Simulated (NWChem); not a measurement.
# CHO2 (SMILES O=[C]O): UCAM-B3LYP/6-311+G(d,p)

What is the vertical ionisation energy of CHO2 at UCAM-B3LYP/6-311+G**? 

The calculation is run with NWChem 7.3.0.

**What is known from experiment.**

The radical is a bent, planar HO–C=O chain with its unpaired electron largely on carbon, and its cis and trans forms differ by rotation about the C–O single bond, which shows clearly in the O–D stretch. Frequency-comb infrared spectra of the room-temperature gas, made by the OD + CO reaction at about 100 Torr, put this fundamental at 2539.909 ± 0.003 cm⁻¹ in cis-DO¹²CO and 2684.159 ± 0.002 cm⁻¹ in trans-DO¹³CO [1]. For trans-DO¹²CO the same paper quotes 2684.1 cm⁻¹ from earlier work [1]. Harmonic O–D wavenumbers should lie roughly 90 cm⁻¹ above these fundamentals.

Fits to the comb spectra also give rotational constants. For cis-DO¹³CO, A is 106124 ± 5 MHz in the ground state and 105423 ± 5 MHz with the O–D stretch excited; cis-DO¹²CO in that excited state has 109313 ± 4 MHz [1]. For trans-DO¹³CO, the mean of B and C is 10310 ± 1 MHz in the ground state and 10293 ± 1 MHz in the excited one [1]. Even the ground-state constants include zero-point motion, which separates them from those of the equilibrium structure by far more than the fit errors.

In electron-irradiated CO–ethanol ice at 5 K, an infrared band at 1843 cm⁻¹ is assigned to the C=O stretch of trans-HOCO [2]. With deuterated ethanol, a band at 1780 cm⁻¹ is assigned to trans-DOCO [2]. That assignment is doubtful, since a drop of 63 cm⁻¹ is unusually large for a C=O stretch in which hydrogen barely moves.

Sources

[1] "Spectral analyses of trans- and cis-DOCO transients via comb spectroscopy" (2018, arXiv:1803.06954)
[2] "Interstellar formation of lactaldehyde, a key intermediate in the methylglyoxal pathway" (2024, doi:10.1038/s41467-024-54562-x)

This is context; the session makes no direct comparison.

## 1. The system as given

CHO2: 4 atoms, total charge 0, spin state doublet. SMILES: `O=[C]O`. The coordinates come from a PBE0-D4/def2-TZVP relaxation.

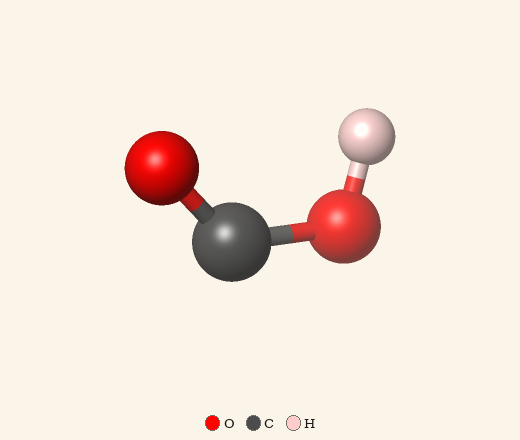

Viewed from a chosen angle; oxygen red, carbon dark grey, hydrogen pink.

## 2. A single-point energy at UCAM-B3LYP/6-311+G(d,p)

File m1.nw:

```
start m1
title "CHO2"
memory total 2200 mb
charge 0

geometry units angstroms noautosym nocenter noautoz
O      0.047700     0.326400     1.340500
C      0.481200    -0.303400     0.443400
O      0.134900    -0.348200    -0.825300
H     -0.608300     0.264800    -0.978800
end

basis spherical bse
* library 6-311+G**
end

dft
xc xcamb88 1.00 lyp 0.81 vwn_5 0.19 hfexch 1.00
cam 0.33 cam_alpha 0.19 cam_beta 0.46
mult 2
grid huge
convergence energy 1e-08
direct
maxiter 100
mulliken
print low
end

task dft energy
```

Started as:

```
$ nwchem m1.nw > m1.out
```

Output:

```text
[...]
 d= 0,ls=0.0,diis     1   -188.9783528385 -2.53D+02  7.91D-03  2.95D-01     7.2
[...]
 d= 0,ls=0.0,diis    12   -189.0910851136 -9.38D-09  1.05D-06  2.88D-09    66.9
[...]
         Total DFT energy =     -189.091085113645
      One electron energy =     -383.947166490006
           Coulomb energy =      154.162716598911
    Exchange-Corr. energy =      -22.862692333693
 Nuclear repulsion energy =       63.556057111143
[...]
      Total Density - Mulliken Population Analysis
     ---------------------------------------------
    Atom       Charge   Shell Charges
 -----------   ------   -------------------------------------------------------
    1 O    8     8.23   1.08  0.91  0.97  1.02  1.99  0.83  1.32  0.02  0.06  0.02
    2 C    6     5.87   1.10  0.88  0.60  0.81  1.29  0.47  0.40  0.08  0.04  0.18
    3 O    8     8.17   1.08  0.91  0.98  1.01  2.06  0.76  1.38 -0.07  0.04  0.01
    4 H    1     0.74   0.26  0.36  0.06  0.07
[...]
      <S2> =      0.7533 (Exact =     0.7500)
[...]
```

Wall time 68 s (1 thread of Intel Xeon Platinum 8488C (Sapphire Rapids), shared host); peak memory 0.15 GiB.

## 3. The singlet cation

File input.nw:

```
start input
title "CHO2"
memory stack 880 mb heap 220 mb global 1100 mb
charge 1

geometry noautosym nocenter noautoz
   O     0.047700    0.326400    1.340500
   C     0.481200   -0.303400    0.443400
   O     0.134900   -0.348200   -0.825300
   H    -0.608300    0.264800   -0.978800
end

basis spherical bse
   * library 6-311+G**
end

dft
   xc xcamb88 1.00 lyp 0.81 vwn_5 0.19 hfexch 1.00
   cam 0.33 cam_alpha 0.19 cam_beta 0.46
   grid huge
   convergence energy 1e-08
   direct
   iterations 100
   mulliken
   noprint "final vectors analysis"
end

task dft energy
```

Started as:

```
$ nwchem input.nw > input.out
```

Output:

```text
[...]
          Wavefunction type:  closed shell.
          No. of atoms     :     4
          No. of electrons :    22
[...]
          Charge           :     1
          Spin multiplicity:     1
[...]
          AO basis - number of functions:    72
[...]
              XC Information
              --------------
                     Hartree-Fock (Exact) Exchange  1.000
                   CAM-Becke88 Exchange Functional  1.000
                      VWN V Correlation Functional  0.190 local
              Lee-Yang-Parr Correlation Functional  0.810
[...]
 d= 0,ls=0.0,diis     1   -188.4127833539 -2.52D+02  2.43D-02  2.93D+00     3.9
[...]
 d= 0,ls=0.0,diis    13   -188.7087539487 -2.50D-10  2.71D-07  8.41D-11    50.2
         Total DFT energy =     -188.708753948742
      One electron energy =     -376.107086122148
           Coulomb energy =      146.284401090254
    Exchange-Corr. energy =      -22.442126027991
 Nuclear repulsion energy =       63.556057111143
[...]
      Total Density - Mulliken Population Analysis
     ---------------------------------------------
    Atom       Charge   Shell Charges
 -----------   ------   -------------------------------------------------------
    1 O    8     7.82   1.08  0.91  0.93  1.07  1.92  0.82  1.12 -0.03 -0.03  0.02
    2 C    6     5.51   1.10  0.88  0.58  0.82  1.28  0.29  0.33  0.02  0.04  0.16
    3 O    8     8.05   1.08  0.91  0.97  1.02  2.04  0.77  1.29 -0.03 -0.02  0.02
    4 H    1     0.62   0.24  0.30  0.01  0.07
[...]
```

Wall time 51 s (1 thread of Intel Xeon Platinum 8488C (Sapphire Rapids), shared host); peak memory 0.15 GiB.

## 4. Outcome

At UCAM-B3LYP/6-311+G**:

| quantity | value |
| --- | --- |
| doublet CHO2: total energy | -189.09109 Eh |
| doublet CHO2: ⟨S²⟩ | 0.753 |
| singlet cation: total energy | -188.70875 Eh |
| vertical ionisation energy (to the singlet cation) | 10.404 eV |

Removing an electron at fixed nuclei costs 10.40 eV (1004 kJ/mol). Only the singlet of the ionised species was computed; a triplet could lie lower. Mulliken charges (doublet CHO2) run from -0.23 on O1 to +0.26 on H4; in a basis this large or diffuse they mean little. Mulliken charges (singlet cation) run from -0.05 on O3 to +0.49 on C2; in a basis this large or diffuse they mean little.
